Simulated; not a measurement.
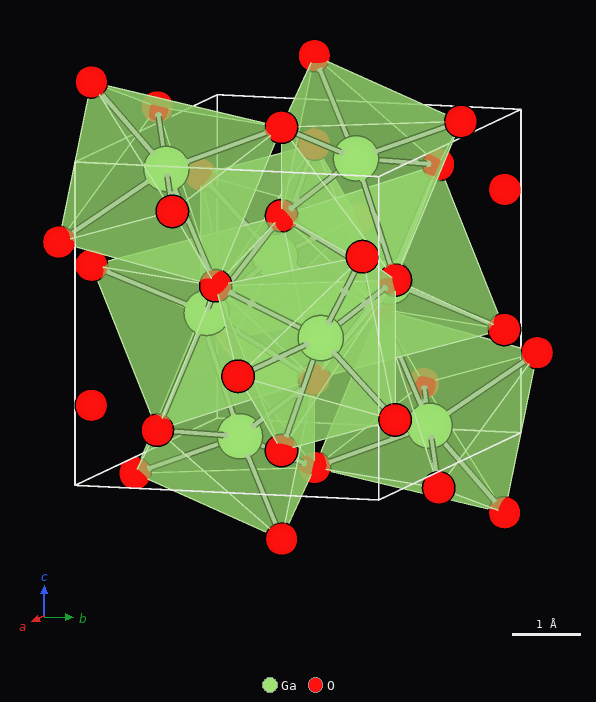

Figure 1. The input geometry (polyhedral view of the cell of the calculation, seen slightly off an axis; polyhedra are completed across the faces of the cell).

**Field-gradient calculation of Ga2O3**

- system: Ga2O3 (Pbcn, 20 atoms in the cell)
- method: DFT, PBE, plane waves, PAW, no spin polarisation

### Input file
```yaml
crystal:
  lattice:
    - [6.942, 0.0, 0.0]
    - [0.0, 4.732, 0.0]
    - [0.0, 0.0, 4.855]
  atoms:
    - { symbol: Ga, position: [0.117242539, 0.7540730076, 0.0347309779] }
    - { symbol: Ga, position: [0.617242539, 0.7459269924, 0.9652690221] }
    - { symbol: Ga, position: [0.882757461, 0.7540730076, 0.4652690221] }
    - { symbol: Ga, position: [0.382757461, 0.7459269924, 0.5347309779] }
    - { symbol: Ga, position: [0.882757461, 0.2459269924, 0.9652690221] }
    - { symbol: Ga, position: [0.382757461, 0.2540730076, 0.0347309779] }
    - { symbol: Ga, position: [0.117242539, 0.2459269924, 0.5347309779] }
    - { symbol: Ga, position: [0.617242539, 0.2540730076, 0.4652690221] }
    - { symbol: O, position: [0.8472984822, 0.608199817, 0.1033768844] }
    - { symbol: O, position: [0.3472984822, 0.891800183, 0.8966231156] }
    - { symbol: O, position: [0.1527015178, 0.608199817, 0.3966231156] }
    - { symbol: O, position: [0.6527015178, 0.891800183, 0.6033768844] }
    - { symbol: O, position: [0.1527015178, 0.391800183, 0.8966231156] }
    - { symbol: O, position: [0.6527015178, 0.108199817, 0.1033768844] }
    - { symbol: O, position: [0.8472984822, 0.391800183, 0.6033768844] }
    - { symbol: O, position: [0.3472984822, 0.108199817, 0.3966231156] }
    - { symbol: O, position: [0.0, 0.0537541433, 0.25] }
    - { symbol: O, position: [0.5, 0.4462458567, 0.75] }
    - { symbol: O, position: [0.0, 0.9462458567, 0.75] }
    - { symbol: O, position: [0.5, 0.5537541433, 0.25] }
kpoints:
  mp_grid: { grid: [3, 4, 4] }
scf:
  occupations: { method: fermi_dirac, width: 0.02 }
  n_extra_bands: 32
  lower_state_search: light
hamiltonian:
  xc: pbe
  pseudopotentials: { kind: paw, frozen_core: stored }
output:
  forces: true
  stress: true
  populations: true
  efg: { quadrupole_moments_barn: { Ga: 0.107, O: -0.02558 } }
basis:
  xc_grid: 4
```

Machine: 1 thread of Intel Xeon (Granite Rapids), 32 GiB of memory available, shared host.

Command:
```bash
dft run input.yaml --threads 1 --pin off --max-ram 3072MiB --backend cpu --events-out ev --progress --plain --runs-dir out
```

### Output
```
scf.n_extra_bands = 32 over 88 filled bands (N_el = 176.0): the run solves 120 bands
Engine: dft, x86_64-unknown-linux-gnu
Pseudopotentials: kind: paw
Pseudopotential: Ga, paw, valence charge 13, recommended cutoff 420 eV (normal), Ga.paw
Pseudopotential: O, paw, valence charge 6, recommended cutoff 420 eV (normal), O.paw
Functional definition: PBE
  parameter kappa = 0.804
  parameter beta = 0.06672455060314922
  exchange = pbe_x(kappa = kappa, mu = beta*pi^2/3)
  correlation = pbe_c(beta = beta)
Crystal: 20 atoms, lattice volume = 159.485 Å³
Basis set: ecut = 420 eV, 3109 PW (Γ), exchange–correlation on 192×128×144 points (64 copies of the dense FFT grid, shifted against one another)
Bands: 120, of which v1, the nominal top of the filled ones, is band 88 counted from 1 (87 counted from 0)
Symmetry: 8 space group operations
Space group: Pbcn (ITA 60), of the structure as read, at distance tolerance 5.4e-5 Å
k-points: 18 of 48
Non-local potential: Ga, projectors of the file, l = 0: 2, l = 1: 2, l = 2: 3, l = 3: 1
Non-local potential: O, projectors of the file, l = 0: 2, l = 1: 2, l = 2: 1
PAW form: soft (Blöchl's): semilocal exchange-correlation on the pseudo side does not see the compensation charge
PAW one-centre angular grid: Ga, 590 points (default); XC on 64 Gauss nodes
PAW one-centre angular grid: O, 110 points (default); XC on 64 Gauss nodes
Initial density: superposition of atomic densities (neutral atoms: chi_scale 0, normalization atom), corrected by the library's trained network
Initial wavefunctions: pseudopotential atomic-orbital guess
Functional: x = pbe(κ = 0.804, μ = 0.2195149727645171), c = pbe(β = 0.06672455060314922)
SCF iter   1: F=—  HF=-37072.362033 eV  |F-HF|=—  |Δ(HF+E_count)|=         —  Δρ=2.40e-3  dr2=5.15e-3  ethr=1.77e-3  ⟨swp⟩=5.7  Hψ=8150  notcnv=0  defer=10
preconditioner: auto → Resta (q_TF=auto, 2.773 Å⁻¹)  ε∞=4.3  [insulator: Δε(μ)=4.314 eV  Ē_g=21.393 eV  σ=0.020 eV  W_gap=1.00  n_scr=54 (ndim 8)  ℏωp=39.0 eV  f_vac=0.000  D(μ)=0.00/eV (n_scr^D=0)  ε∞_Penn≈4.3]
SCF iter   2: F=—  HF=-37072.362345 eV  |F-HF|=—  |Δ(HF+E_count)|=   3.12e-4  Δρ=1.20e-3  dr2=1.24e-3  ethr=2.93e-6  ⟨swp⟩=2.1  Hψ=4064  notcnv=0  defer=267
SCF iter   3: F=—  HF=-37072.363187 eV  |F-HF|=—  |Δ(HF+E_count)|=   8.42e-4  Δρ=4.78e-4  dr2=2.82e-4  ethr=7.07e-7  ⟨swp⟩=2.0  Hψ=3060  notcnv=0  defer=267
SCF iter   4: F=—  HF=-37072.363221 eV  |F-HF|=—  |Δ(HF+E_count)|=   3.47e-5  Δρ=1.35e-4  dr2=2.68e-5  ethr=1.60e-7  ⟨swp⟩=2.0  Hψ=3077  notcnv=0  defer=267
SCF iter   5: F=—  HF=-37072.363235 eV  |F-HF|=—  |Δ(HF+E_count)|=   1.37e-5  Δρ=3.18e-5  dr2=1.30e-6  ethr=1.52e-8  ⟨swp⟩=2.0  Hψ=3059  notcnv=0  defer=267
SCF iter   6: F=-37072.363235 eV  HF=-37072.363235 eV  |F-HF|=2.98e-9  |Δ(HF+E_count)|=   2.48e-7  Δρ=4.69e-6  dr2=2.04e-8  ethr=5.68e-11  ⟨swp⟩=7.3  Hψ=11586  notcnv=0
SCF 1 converged in 6 iterations: F = -37072.363235 eV  dr2 = 2.04e-8
  greatest PAW one-centre occupation: 0.998 electrons in one spin orbital (limit 2), on the Ga atom at site 6 (counted from 0), in its partial waves of l = 2
SCF converged after 6 iterations
Free energy (F): -37072.363235 eV
Harris-Foulkes:  -37072.363235 eV  (|F-HF|=2.98e-9)
Internal energy: -37072.363235 eV  (E = F + TS)
E sigma→0 (E₀):  -37072.363235 eV
Fermi energy:    14.815292 eV
--- Per-component energies (eV) ---
  E_band       = 577.704427
  E_kinetic    = 3123.598847
  E_local      = -15047.280914  (includes V_loc(G=0)·N_el)
  E_nonlocal   = 4062.314775
  E_hartree    = 6959.210898
  E_xc         = -1450.188887
  E_vxc        = -1615.358650  (∫ρ·V_xc dr)
  E_paw        = -17899.141655  (= ΣΔE_a)
  E_vpaw       = -3864.022313  (= ΣTr[D̂ρ^β])
  E_aug_tail   = 0.029245  (compensation charges beyond the density's cutoff)
  E_ewald      = -16820.905544
  E_smearing   = -0.000000  (= −TS)
  E_closure    = -0.000000  (closes the sum)
  Σ components = -37072.363235   (vs F -37072.363235, Δ=0.00e0)
--- Forces (eV/Å), atoms counted from 1 ---
  atom   1  Ga     0.01319534    -0.01340151     0.00352490
  atom   2  Ga     0.01319534     0.01340151    -0.00352490
  atom   3  Ga    -0.01319534    -0.01340151    -0.00352490
  atom   4  Ga    -0.01319534     0.01340151     0.00352490
  atom   5  Ga    -0.01319534     0.01340151    -0.00352490
  atom   6  Ga    -0.01319534    -0.01340151     0.00352490
  atom   7  Ga     0.01319534     0.01340151     0.00352490
  atom   8  Ga     0.01319534    -0.01340151    -0.00352490
  atom   9  O      0.00290731    -0.00072739     0.00173097
  atom  10  O      0.00290731     0.00072739    -0.00173097
  atom  11  O     -0.00290731    -0.00072739    -0.00173097
  atom  12  O     -0.00290731     0.00072739     0.00173097
  atom  13  O     -0.00290731     0.00072739    -0.00173097
  atom  14  O     -0.00290731    -0.00072739     0.00173097
  atom  15  O      0.00290731     0.00072739     0.00173097
  atom  16  O      0.00290731    -0.00072739    -0.00173097
  atom  17  O     -0.00000000     0.00258127     0.00000000
  atom  18  O      0.00000000    -0.00258127     0.00000000
  atom  19  O      0.00000000    -0.00258127    -0.00000000
  atom  20  O      0.00000000     0.00258127    -0.00000000
  max |Σ_I F_I| component: 3.47e-18 eV/Å
--- Stress (GPa, compression-positive) ---
       64.440887       0.000000      -0.000000
        0.000000      65.843710       0.000000
       -0.000000       0.000000      65.686363
  P = ⅓ Tr σ = 65.3237 GPa (653.237 kbar)
--- PAW observables at the nuclei: V_zz in 10²¹ V/m², potentials from the cell's mean, atoms counted from 1 ---
  atom   1  Ga V_zz =    +3.963759   η = 0.6935   by run symmetry: allowed   C_q = +10.2552 MHz
            electrostatic potential = -4139.051592 V   contact ρ = none
  atom   2  Ga V_zz =    +3.963759   η = 0.6935   by run symmetry: allowed   C_q = +10.2552 MHz
            electrostatic potential = -4139.051592 V   contact ρ = none
  atom   3  Ga V_zz =    +3.963759   η = 0.6935   by run symmetry: allowed   C_q = +10.2552 MHz
            electrostatic potential = -4139.051592 V   contact ρ = none
  atom   4  Ga V_zz =    +3.963759   η = 0.6935   by run symmetry: allowed   C_q = +10.2552 MHz
            electrostatic potential = -4139.051592 V   contact ρ = none
  atom   5  Ga V_zz =    +3.963759   η = 0.6935   by run symmetry: allowed   C_q = +10.2552 MHz
            electrostatic potential = -4139.051592 V   contact ρ = none
  atom   6  Ga V_zz =    +3.963759   η = 0.6935   by run symmetry: allowed   C_q = +10.2552 MHz
            electrostatic potential = -4139.051592 V   contact ρ = none
  atom   7  Ga V_zz =    +3.963759   η = 0.6935   by run symmetry: allowed   C_q = +10.2552 MHz
            electrostatic potential = -4139.051592 V   contact ρ = none
  atom   8  Ga V_zz =    +3.963759   η = 0.6935   by run symmetry: allowed   C_q = +10.2552 MHz
            electrostatic potential = -4139.051592 V   contact ρ = none
  atom   9  O  V_zz =    -5.127086   η = 0.2412   by run symmetry: allowed   C_q = +3.1712 MHz
            electrostatic potential = -630.514125 V   contact ρ = none
  atom  10  O  V_zz =    -5.127086   η = 0.2412   by run symmetry: allowed   C_q = +3.1712 MHz
            electrostatic potential = -630.514125 V   contact ρ = none
  atom  11  O  V_zz =    -5.127086   η = 0.2412   by run symmetry: allowed   C_q = +3.1712 MHz
            electrostatic potential = -630.514125 V   contact ρ = none
  atom  12  O  V_zz =    -5.127086   η = 0.2412   by run symmetry: allowed   C_q = +3.1712 MHz
            electrostatic potential = -630.514125 V   contact ρ = none
  atom  13  O  V_zz =    -5.127086   η = 0.2412   by run symmetry: allowed   C_q = +3.1712 MHz
            electrostatic potential = -630.514125 V   contact ρ = none
  atom  14  O  V_zz =    -5.127086   η = 0.2412   by run symmetry: allowed   C_q = +3.1712 MHz
            electrostatic potential = -630.514125 V   contact ρ = none
  atom  15  O  V_zz =    -5.127086   η = 0.2412   by run symmetry: allowed   C_q = +3.1712 MHz
            electrostatic potential = -630.514125 V   contact ρ = none
  atom  16  O  V_zz =    -5.127086   η = 0.2412   by run symmetry: allowed   C_q = +3.1712 MHz
            electrostatic potential = -630.514125 V   contact ρ = none
  atom  17  O  V_zz =    -2.524847   η = 0.1313   by run symmetry: allowed   C_q = +1.5617 MHz
            electrostatic potential = -630.869077 V   contact ρ = none
  atom  18  O  V_zz =    -2.524847   η = 0.1313   by run symmetry: allowed   C_q = +1.5617 MHz
            electrostatic potential = -630.869077 V   contact ρ = none
  atom  19  O  V_zz =    -2.524847   η = 0.1313   by run symmetry: allowed   C_q = +1.5617 MHz
            electrostatic potential = -630.869077 V   contact ρ = none
  atom  20  O  V_zz =    -2.524847   η = 0.1313   by run symmetry: allowed   C_q = +1.5617 MHz
            electrostatic potential = -630.869077 V   contact ρ = none
--- Band table (eV; the first three rows and the last of 18) ---
  k-point 0: bands = ["-7.9895", "-6.7236", "-5.9667", "-5.6376", "-5.4996", "-5.4382", "-5.3269", "-5.3026", "-5.0071", "-4.9633", "-4.9192", "-4.9134", "-0.2171", "-0.2104", "-0.2092", "-0.1110", "-0.0655", "-0.0612", "-0.0330", "-0.0320", "-0.0279", "0.0628", "0.0657", "0.0759", "0.1012", "0.1018", "0.1153", "0.1837", "0.2068", "0.2124", "0.2870", "0.3274", "0.3312", "0.3793", "0.3885", "0.4043", "0.4113", "0.4179", "0.4412", "0.5004", "0.5146", "0.5185", "0.5306", "0.5368", "0.5482", "0.8035", "0.8759", "0.9351", "0.9878", "1.4205", "1.6442", "1.6663", "4.7649", "5.0536", "5.5875", "5.7740", "6.4087", "6.5968", "6.6429", "7.3845", "7.3879", "7.6451", "7.7648", "7.9973", "8.0703", "8.2332", "8.3554", "9.3400", "9.4303", "9.6790", "10.0170", "10.3592", "10.4790", "10.6950", "10.8925", "11.2635", "11.6249", "11.8131", "11.9992", "12.0366", "12.1404", "12.2398", "12.3426", "12.3920", "12.4098", "12.4243", "12.4646", "12.4889", "16.9626", "20.2381", "20.4452", "20.8516", "20.8968", "21.3868", "22.2485", "22.3728", "22.6026", "23.0298", "23.4140", "23.5515", "23.8671", "23.9371", "24.6372", "24.8516", "25.0101", "25.1960", "25.2790", "25.8587", "25.9201", "26.0863", "26.5010", "27.4595", "27.5482", "27.6274", "27.9375", "28.1861", "28.3225", "28.6956", "28.7997", "28.8771"]
  k-point 1: bands = ["-7.7463", "-6.5189", "-6.2138", "-5.8465", "-5.4844", "-5.3634", "-5.3584", "-5.2983", "-5.2214", "-4.9904", "-4.9360", "-4.9227", "-0.2068", "-0.1971", "-0.1834", "-0.1090", "-0.0789", "-0.0375", "-0.0230", "-0.0108", "0.0470", "0.0471", "0.0510", "0.0598", "0.1219", "0.1331", "0.1471", "0.1504", "0.1885", "0.2377", "0.2529", "0.3184", "0.3340", "0.3879", "0.3962", "0.4013", "0.4155", "0.4214", "0.4354", "0.4414", "0.4756", "0.4956", "0.5183", "0.5469", "0.5868", "0.7940", "0.8230", "0.9582", "1.0244", "1.4320", "1.4847", "1.5750", "5.0755", "5.3836", "5.4730", "5.8421", "6.2594", "6.5829", "7.0820", "7.1175", "7.1511", "7.3977", "8.0250", "8.4627", "8.5009", "8.5608", "9.0207", "9.0840", "9.5914", "9.9887", "10.0853", "10.1363", "10.4165", "10.5465", "10.7250", "10.9475", "11.0230", "11.5124", "11.6570", "11.7376", "12.0466", "12.0771", "12.0963", "12.3232", "12.3571", "12.4616", "12.5126", "12.5991", "18.0419", "20.0515", "20.5650", "20.7595", "20.8303", "21.4508", "21.6454", "22.0255", "23.4425", "23.5944", "23.6126", "23.7405", "23.7615", "23.8163", "24.2677", "24.7099", "24.9810", "25.3248", "25.3518", "25.4929", "25.7736", "26.2277", "27.0045", "27.0112", "27.3161", "27.7817", "27.9534", "28.4825", "28.4959", "28.5345", "28.6779", "29.1279"]
  k-point 2: bands = ["-7.0796", "-7.0796", "-5.9752", "-5.9752", "-5.5693", "-5.5693", "-5.4004", "-5.4004", "-5.0720", "-5.0720", "-4.9538", "-4.9538", "-0.1708", "-0.1708", "-0.0997", "-0.0997", "-0.0802", "-0.0802", "-0.0637", "-0.0637", "0.0623", "0.0623", "0.0945", "0.0945", "0.1330", "0.1330", "0.1696", "0.1696", "0.2062", "0.2062", "0.2529", "0.2529", "0.3600", "0.3600", "0.3893", "0.3893", "0.4027", "0.4027", "0.4167", "0.4167", "0.5270", "0.5270", "0.5969", "0.5969", "0.6642", "0.6642", "0.7689", "0.7689", "1.2802", "1.2802", "1.4215", "1.4215", "5.3076", "5.3076", "5.8030", "5.8030", "6.2466", "6.2466", "7.6969", "7.6969", "7.9086", "7.9086", "7.9264", "7.9264", "8.7473", "8.7473", "8.9803", "8.9803", "9.2901", "9.2901", "9.9033", "9.9033", "10.7825", "10.7825", "10.8938", "10.8938", "11.2617", "11.2617", "11.3827", "11.3827", "11.6308", "11.6308", "12.1223", "12.1223", "12.3312", "12.3312", "12.6330", "12.6330", "19.8703", "19.8703", "19.9529", "19.9529", "21.0657", "21.0657", "22.0174", "22.0174", "23.5734", "23.5734", "23.9499", "23.9499", "24.2940", "24.2940", "24.7099", "24.7099", "24.8605", "24.8605", "24.9503", "24.9503", "25.3703", "25.3703", "27.6368", "27.6368", "27.6694", "27.6694", "27.8987", "27.8987", "28.3447", "28.3447", "28.8249", "28.8249"]
  k-point 17: bands = ["-6.3124", "-6.3124", "-6.2676", "-6.2676", "-5.7642", "-5.7642", "-5.6480", "-5.6480", "-5.1217", "-5.1217", "-5.0440", "-5.0440", "-0.1324", "-0.1324", "-0.1054", "-0.1054", "-0.0338", "-0.0338", "-0.0094", "-0.0094", "0.0322", "0.0322", "0.0424", "0.0424", "0.0908", "0.0908", "0.1317", "0.1317", "0.2176", "0.2176", "0.2654", "0.2654", "0.3532", "0.3532", "0.3641", "0.3641", "0.4256", "0.4256", "0.4282", "0.4282", "0.4956", "0.4956", "0.5021", "0.5021", "0.5271", "0.5271", "0.5323", "0.5323", "1.3218", "1.3218", "1.3292", "1.3292", "5.9075", "5.9075", "5.9173", "5.9173", "7.2029", "7.2029", "7.2189", "7.2189", "8.1439", "8.1439", "8.2662", "8.2662", "8.6244", "8.6244", "8.8489", "8.8489", "9.7237", "9.7237", "9.9196", "9.9196", "10.5727", "10.5727", "10.6218", "10.6218", "10.9041", "10.9041", "11.2752", "11.2752", "11.6449", "11.6449", "11.9134", "11.9134", "12.4354", "12.4354", "12.4897", "12.4897", "20.7662", "20.7662", "20.7741", "20.7741", "21.1609", "21.1609", "21.2675", "21.2675", "22.2790", "22.2790", "22.3323", "22.3323", "23.9504", "23.9504", "24.1158", "24.1158", "26.0598", "26.0598", "26.1619", "26.1619", "26.5521", "26.5521", "26.8659", "26.8659", "27.2967", "27.2967", "27.5671", "27.5671", "28.4527", "28.4527", "28.4533", "28.4533"]
--- Löwdin populations: 20 sites ---
  site symbol       q [e]
     0     Ga     11.9538
     1     Ga     11.9538
     2     Ga     11.9538
     3     Ga     11.9538
     4     Ga     11.9538
     5     Ga     11.9538
     6     Ga     11.9538
     7     Ga     11.9538
     8      O      6.6498
     9      O      6.6498
    10      O      6.6498
    11      O      6.6498
    12      O      6.6498
    13      O      6.6498
    14      O      6.6498
    15      O      6.6498
    16      O      6.6531
    17      O      6.6531
    18      O      6.6531
    19      O      6.6531
  spilling = 0.003174 (of n_electrons = 176.000000)
```

### File populations.tsv
```
# site	symbol	l	j	q
# orbitals = lowdin
# n_electrons = 176.000000
# spilling = 0.003174
0	Ga	0_4S	-	0.677888
0	Ga	1_4P	-	1.289162
0	Ga	2_3D	-	9.986797
1	Ga	0_4S	-	0.677888
1	Ga	1_4P	-	1.289162
1	Ga	2_3D	-	9.986797
2	Ga	0_4S	-	0.677888
2	Ga	1_4P	-	1.289162
2	Ga	2_3D	-	9.986797
3	Ga	0_4S	-	0.677888
3	Ga	1_4P	-	1.289162
3	Ga	2_3D	-	9.986797
4	Ga	0_4S	-	0.677888
4	Ga	1_4P	-	1.289162
4	Ga	2_3D	-	9.986797
5	Ga	0_4S	-	0.677888
5	Ga	1_4P	-	1.289162
5	Ga	2_3D	-	9.986797
6	Ga	0_4S	-	0.677888
6	Ga	1_4P	-	1.289162
6	Ga	2_3D	-	9.986797
7	Ga	0_4S	-	0.677888
7	Ga	1_4P	-	1.289162
7	Ga	2_3D	-	9.986797
8	O	0_2S	-	1.620201
8	O	1_2P	-	5.029567
9	O	0_2S	-	1.620201
9	O	1_2P	-	5.029567
10	O	0_2S	-	1.620201
10	O	1_2P	-	5.029567
11	O	0_2S	-	1.620201
11	O	1_2P	-	5.029567
12	O	0_2S	-	1.620201
12	O	1_2P	-	5.029567
13	O	0_2S	-	1.620201
13	O	1_2P	-	5.029567
14	O	0_2S	-	1.620201
14	O	1_2P	-	5.029567
15	O	0_2S	-	1.620201
15	O	1_2P	-	5.029567
16	O	0_2S	-	1.619992
16	O	1_2P	-	5.033111
17	O	0_2S	-	1.619992
17	O	1_2P	-	5.033111
18	O	0_2S	-	1.619992
18	O	1_2P	-	5.033111
19	O	0_2S	-	1.619992
19	O	1_2P	-	5.033111
```

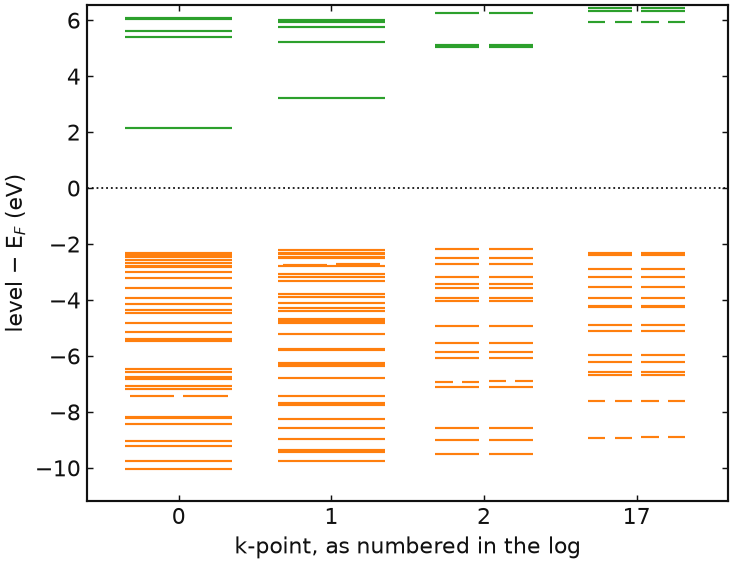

Figure 2. Kohn–Sham levels near the Fermi level (dotted) at the few k-points that the log prints; levels within 0.02 eV of each other stand side by side. Among these points the highest filled and lowest empty levels are 4.33 eV apart, which is the gap on the mesh.

### Results in brief

```json
{"quantity": "outcome", "value": "converged"}
{"quantity": "space group (tolerance 0.01 Å)", "value": "Pbcn (60)"}
{"quantity": "electrons treated", "value": "176"}
{"quantity": "free energy", "value": "−37072.3632 eV"}
{"quantity": "Fermi energy", "value": "14.815 eV"}
{"quantity": "gap on the k-point mesh", "value": "4.33 eV"}
{"quantity": "pressure", "value": "65.32 GPa"}
{"quantity": "field gradient V_zz (10²¹ V/m²)", "value": "Ga 3.96, Ga 3.96, Ga 3.96, Ga 3.96, Ga 3.96, Ga 3.96, Ga 3.96, Ga 3.96 (the first 8 of 20 sites)"}
{"quantity": "largest force (length of the vector), held atoms and coordinates included", "value": "0.019 eV/Å"}
{"quantity": "wall time", "value": "17 s"}
{"quantity": "peak memory", "value": "0.72 GiB"}
```

Settings chosen away from the usual ones: basis.xc_grid = 4, scf.n_extra_bands = 32, scf.lower_state_search = "light". The cell is under a pressure of 65 GPa at this level, so it is not at its equilibrium volume.
